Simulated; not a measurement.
# SrO (Fm-3m): Cd_Sr, q = 0, part 2 of 2

Wanted: the geometry of Cd_Sr at charge 0 in SrO (Fm-3m), and the states that it brings. We take a cell of 54 host atoms with 1 Sr taken out and 1 Cd put in.

Plane-wave PAW DFT, r2SCAN; relaxation and single points of a defect supercell.

So far: The starting structure; Relaxing the atoms, r2SCAN.

### 3. Levels and charges at this geometry

Level of this step: plane-wave PAW DFT, r2SCAN; single point of a neutral defect supercell on the structure relaxed with r2SCAN; PAW set soft_1.

Defect states can disperse in a cell of this size, so the energy is taken again at a 2×2×2 shifted mesh, on the relaxed structure. This run also reports how far each state near the gap is spread.

The sampling is now a 2×2×2 shifted mesh.

Contents of q0.point/input.yaml:

```yaml
crystal:
  checkpoint: "../q0.relax.run"
  host: checkpoint
basis:
  ecutwfc: 500
  xc_grid: 2
hamiltonian:
  xc: r2scan
  pseudopotentials: { kind: paw, paw: { folder: soft_1 } }
kpoints:
  mp_grid: { grid: [2, 2, 2], shift: [0.5, 0.5, 0.5] }
scf:
  occupations: { method: fermi_dirac, width: 0.01 }
  max_iter: 80
output:
  forces: true
  eigenvalues: true
  charged_corrections:
    epsilon: 3.86
    static_epsilon: 21.43
    defect_position: [0.5, 0.5, 0.5]
  eigenstates: { localisation: true }
  populations: true
  band_densities: [{ bands: [v1, v1] }, { bands: [c1, c1] }]
  write_density: true
  write_potential: true
  volumetric_format: npy
checkpoint:
  read: "../q0.relax.run"
  write: "../q0.point.run"
  compress: false
  write_wavefunctions: false
  write_every: 100000
```

Started as:

```
> dft run input.yaml --threads 4 --pin off --max-ram 15073MiB --backend cpu --events-out ev --progress --plain --runs-dir out
```

Numbers of over 12 decimals in the logs are rounded to 6 here.

Log:

```text
[...]
crystal.checkpoint: the structure is that of <dir>, a `relax` run, at its step 4: its result, under r2scan at a charge of 0 e; 54 atoms read, 0 with a starting moment; crystal.structure_sha256 for this input is
[...]
Crystal: 54 atoms, lattice volume = 927.516 Å³
Basis set: ecut = 500 eV, 23505 PW (Γ), exchange–correlation on 160×160×160 points (8 copies of the dense FFT grid, shifted against one another)
Bands: 275, of which v1, the nominal top of the filled ones, is band 221 counted from 1 (220 counted from 0)
Symmetry: 1 space group operations
[...]
k-points: 4 of 8 (time reversal used)
[...]
Stability of the state it starts from, as read at its close in the unpolarized treatment: not read negative (Ritz values of 1 − χ₀K, real part plus size of imaginary part, from 1.0 to 1.3, by its mixing steps under no symmetry)
[...]
SCF iter   1: F=—  HF=-116140.341511 eV  |F-HF|=—  |Δ(HF+E_count)|=         —  Δρ=5.75e-4  dr2=3.10e-3  dr2_τ=1.63e-4  ethr=2.35e-7  ⟨swp⟩=14.5  Hψ=11147  notcnv=0  defer=4
eigensolver tolerance schedule calibrated: the retry pair's looser diagonalisation under-reported the residual by θ = 0.67 (0.16/decade); [...]
[...]
SCF iter   2: F=—  HF=-116140.340841 eV  |F-HF|=—  |Δ(HF+E_count)|=   6.70e-4  Δρ=2.80e-4  dr2=3.22e-4  dr2_τ=1.22e-4  ethr=2.35e-7  ⟨swp⟩=2.2  Hψ=2035  notcnv=0  defer=7
[...]
SCF iter   6: F=-116140.342499 eV  HF=-116140.342499 eV  |F-HF|=7.55e-8  |Δ(HF+E_count)|=   2.24e-8  Δρ=3.50e-6  dr2=9.31e-8  dr2_τ=1.11e-8  ethr=8.68e-12  ⟨swp⟩=17.5  Hψ=9559  notcnv=0
SCF 1 converged in 6 iterations: F = -116140.342499 eV  dr2 = 9.31e-8
[...]
SCF converged after 6 iterations
Free energy (F): -116140.342499 eV
[...]
Internal energy: -116140.342499 eV  (E = F + TS)
E sigma→0 (E₀):  -116140.342499 eV
Fermi energy:    9.429961 eV
[...]
--- Forces (eV/Å), atoms counted from 1 ---
  atom   1  Sr     0.00039756     0.00027942     0.00022387
  atom   2  O      0.00018809    -0.00018127     0.00055535
  [... 24 atoms left out ...]
  atom  27  Cd    -0.00058476     0.00012455    -0.00076098
  [... 2 atoms left out ...]
  atom  30  O      0.00295671     0.00300498    -0.00065371
  [... 3 atoms left out ...]
  atom  34  O      0.00289508    -0.00162993     0.00311395
  [... 1 atom left out ...]
  atom  36  O      0.00204108    -0.00192594    -0.00230372
  [... 2 atoms left out ...]
  atom  39  Sr     0.00001751    -0.00020713     0.00039030
  [... 3 atoms left out ...]
  atom  43  Sr     0.00010453     0.00021862    -0.00014836
  [... 1 atom left out ...]
  atom  45  Sr    -0.00105491     0.00129704     0.00176150
  atom  46  O     -0.00186775     0.00272209     0.00247219
  [... 1 atom left out ...]
  atom  48  O     -0.00292157     0.00093565    -0.00279708
  [... 3 atoms left out ...]
  atom  52  O     -0.00124443    -0.00258142     0.00321009
  [... 2 atoms left out ...]
  max |Σ_I F_I| component: 9.77e-3 eV/Å
--- Band table (eV) ---
[...]
[... further k-points left out ...]
--- Löwdin populations: 54 sites ---
  site symbol       q [e]
     0     Sr      8.3335
     1      O      7.3725
  [... 24 atoms left out ...]
    26     Cd     18.6657
  [... 2 atoms left out ...]
    29      O      7.3384
  [... 3 atoms left out ...]
    33      O      7.3383
  [... 1 atom left out ...]
    35      O      7.3383
  [... 2 atoms left out ...]
    38     Sr      8.3350
  [... 3 atoms left out ...]
    42     Sr      8.3350
  [... 1 atom left out ...]
    44     Sr      8.3350
    45      O      7.3383
  [... 1 atom left out ...]
    47      O      7.3384
  [... 3 atoms left out ...]
    51      O      7.3383
  [... 2 atoms left out ...]
  spilling = 0.017483 (of n_electrons = 442.000000)
--- Band densities, each state counted as filled ---
  window                                       electrons  max residual (eV)  cut levels
  bands: [v1, v1]                               2.000000             3.0e-9           1
  bands: [c1, c1]                               2.000000             3.1e-4           0
```

It took 2.2 min on 4 threads of Arm Neoverse V1, shared host; peak memory 5.8 GiB.

Under r2SCAN at a 2×2×2 shifted mesh the largest force component on this structure is 0.01 eV/Å.

From eigenstates.tsv, first k-point; energies on the run's zero. The participation number counts the atoms that a state is spread over, of 54; bands count from 0.

| spin | band | energy (eV) | occupation | participation | largest share on | share |
| --- | --- | --- | --- | --- | --- | --- |
| both | 215 | 7.346 | 2.00 | 26.8 | O54 | 0.06 |
| both | 216 | 7.348 | 2.00 | 22.9 | O32 | 0.06 |
| both | 217 | 7.361 | 2.00 | 16.5 | O48 | 0.12 |
| both | 218 | 7.361 | 2.00 | 16.5 | O46 | 0.13 |
| both | 219 | 7.445 | 2.00 | 28.5 | O12 | 0.04 |
| both | 220 | 7.445 | 2.00 | 28.5 | O18 | 0.04 |
| both | 221 | 11.408 | 0.00 | 8.9 | Cd27 | 0.29 |
| both | 222 | 11.875 | 0.00 | 47.8 | Sr5 | 0.03 |
| both | 223 | 11.875 | 0.00 | 47.8 | Sr15 | 0.03 |
| both | 224 | 11.900 | 0.00 | 47.9 | Sr1 | 0.03 |
| both | 225 | 12.359 | 0.00 | 46.9 | Sr5 | 0.03 |

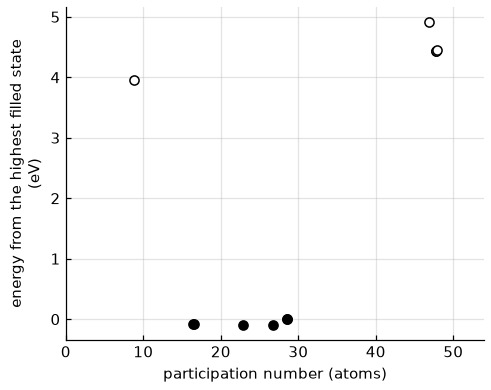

States next to the filling edge at the first k-point: energy against spread. Filled marks are occupied, open marks empty.

Under r2SCAN at the first k-point of a 2×2×2 shifted mesh, the highest filled state is spread over 29 of 54 atoms, and the lowest empty one, 3.96 eV above it, is spread over 9 of 54 atoms.

Valence electrons by atom (Löwdin), nearest atoms first, with the excess over far atoms of the same element, which can also hold differences between inequivalent host sites (the log counts sites from 0):

| atom | distance from the centre (Å) | electrons | excess |
| --- | --- | --- | --- |
| Cd27 | 0.00 | 18.666 | - |
| O52 | 2.53 | 7.338 | -0.037 |
| O48 | 2.53 | 7.338 | -0.037 |
| O46 | 2.53 | 7.338 | -0.037 |
| O36 | 2.53 | 7.338 | -0.037 |
| O34 | 2.53 | 7.338 | -0.037 |
| O30 | 2.54 | 7.338 | -0.037 |
| Sr45 | 3.62 | 8.335 | 0.002 |

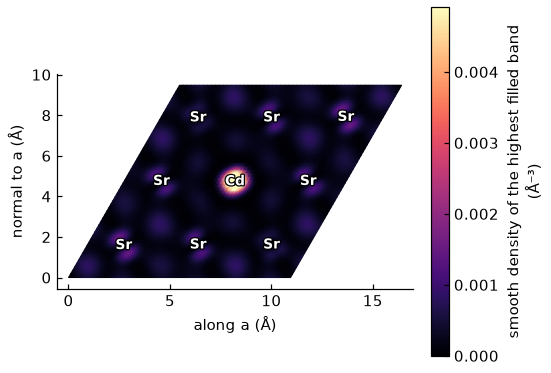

Smooth density of the highest filled band in the ac plane at fractional y = 0.500, through the centre, with atoms of Sr and Cd within 0.45 Å of it.

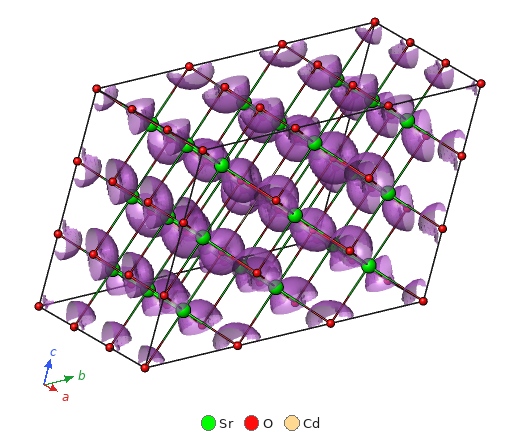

Surface of smooth density of the highest filled band = 0.006 Å⁻³, which holds about 70 % of the integral of its size. Bonds to atoms that aren't drawn are left out.

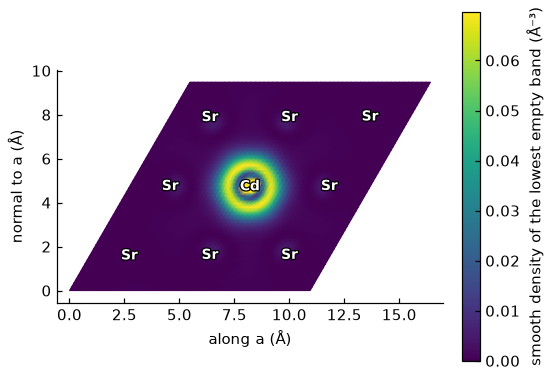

Smooth density of the lowest empty band in the ac plane at fractional y = 0.500, through the centre, with atoms of Sr and Cd within 0.45 Å of it.

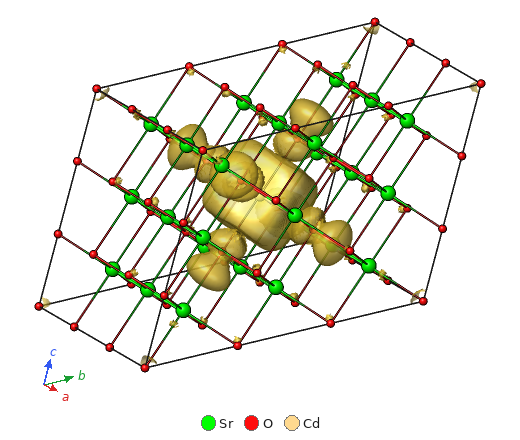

Surface of smooth density of the lowest empty band = 0.0061 Å⁻³, which holds about 70 % of the integral of its size. Bonds to atoms that aren't drawn are left out.

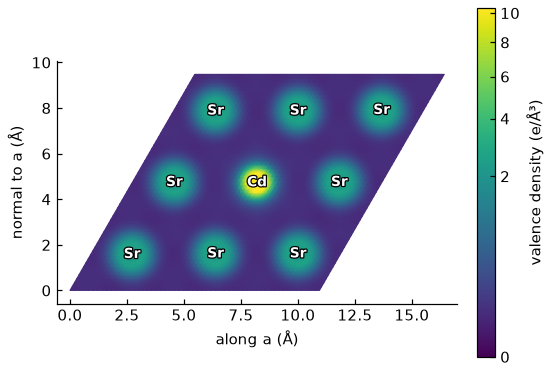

Valence density in the ac plane at fractional y = 0.500, through the centre, with atoms of Sr and Cd within 0.45 Å of it. It is the smooth field of the valence electrons, not physical close to the nuclei. The colour scale is stretched toward low values.

From the caveats of place-levels on the r2SCAN run of this state at a 2×2×2 shifted mesh, each cut to its opening words:

- charge 0: its alignment with the host at atomic sites is doubtful: the cell is too small to show whether the defect's potential has decayed: take a larger one

### 4. What came out

| Quantity | Value |
| --- | --- |
| charge | 0 |
| total moment | none, the run has no spin polarisation |
| energy gained in the first finished relaxation of this state as set up | 0.55 eV, from the randomly displaced start |
| largest displacement from the ideal sites | 0.05 Å |
| neighbours of Cd27 | O 2.53, O 2.53, O 2.53, O 2.53, O 2.53, O 2.53 Å |
| move of Cd27 off its site | 0.00 Å |
| highest filled state at the first k-point | spread over 29 of 54 atoms |
| lowest empty state at the first k-point | 3.96 eV above it, spread over 9 of 54 atoms |

At charge 0 the cell relaxes by 0.55 eV from its start (a figure that depends in part on that start) in its first finished relaxation; after the last one (r2SCAN) atoms stand up to 0.05 Å from the ideal sites; at the first k-point the highest filled state is spread over 29 of 54 atoms and the lowest empty one lies 3.96 eV above it. place-levels (r2SCAN) holds charge 0 at 0 μB, and puts (+1/0) at 0.00 eV (with band filling) and (0/−1) at 3.44 eV above the valence top, with a gap of 3.80 eV. The energy fell by 0.550 eV from the randomly displaced start; against the sites as typed, O52 ends farthest off, by 0.05 Å, once the mean shift is taken out. What this leaves open: r2SCAN makes the gap too small and tends to spread out bound carriers; spin–orbit coupling, which can matter with heavy atoms, is left out.

[Logs are printed without paths, hosts, clocks, repeated set-up lines and the standing remarks that a program may print on its own settings, such as how far it seeks lower states.]

[Hosts, paths, dates, database ids (printed as entryN), source tags and the programs' standing remarks are cut or masked in the printed files.]

[A defect's name tells the site on which it was built; relaxed atoms can leave that site.]

[For some hosts the program warned that the k-mesh of the response run may be too coarse for force constants and the static dielectric constant; such warnings are not shown here.]
